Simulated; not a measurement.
# How the atoms sit in As₂Se₃

As₂Se₃ (space group P2₁/c, No. 14), a = 4.067 Å, b = 9.774 Å, c = 12.760 Å and β = 108.0°. This is the relaxed structure, by PBEsol.

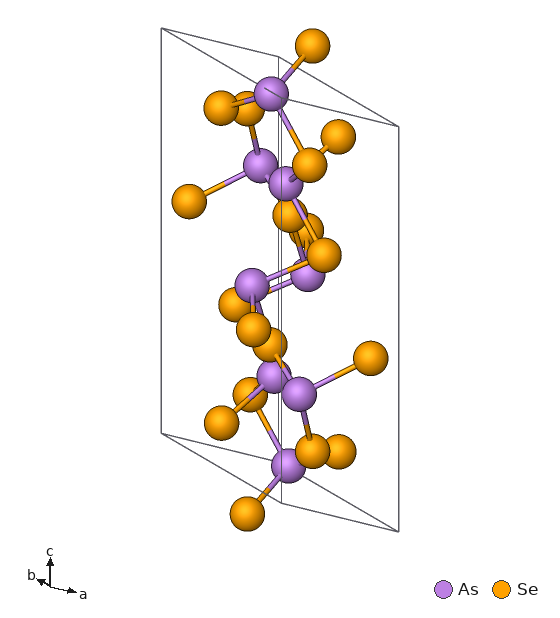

The frame is the conventional cell. Atoms beyond the cell are drawn where they complete the neighbours of those inside.

## Read from the plot

1. How many Se atoms surround each As, and how far away?
2. And seen from Se: to which atoms is it bound?
3. Which formula do these two numbers give?

## Answers

1. Three Se, 2.40–2.48 Å away.
2. To two As.
3. Each As has 3 bonds to Se and each Se has 2 to As, so there are 3/2 Se for each As: As₂Se₃.

The structure is taken as given: this run doesn't tell whether it is the form that the compound takes at room conditions.

Cost of the run (cell relaxation, PBEsol, As2Se3, 20 atoms, k-mesh 6×3×3, cutoff 420 eV): 5.9 min of wall time on 4 threads of Arm Neoverse V1, shared host.
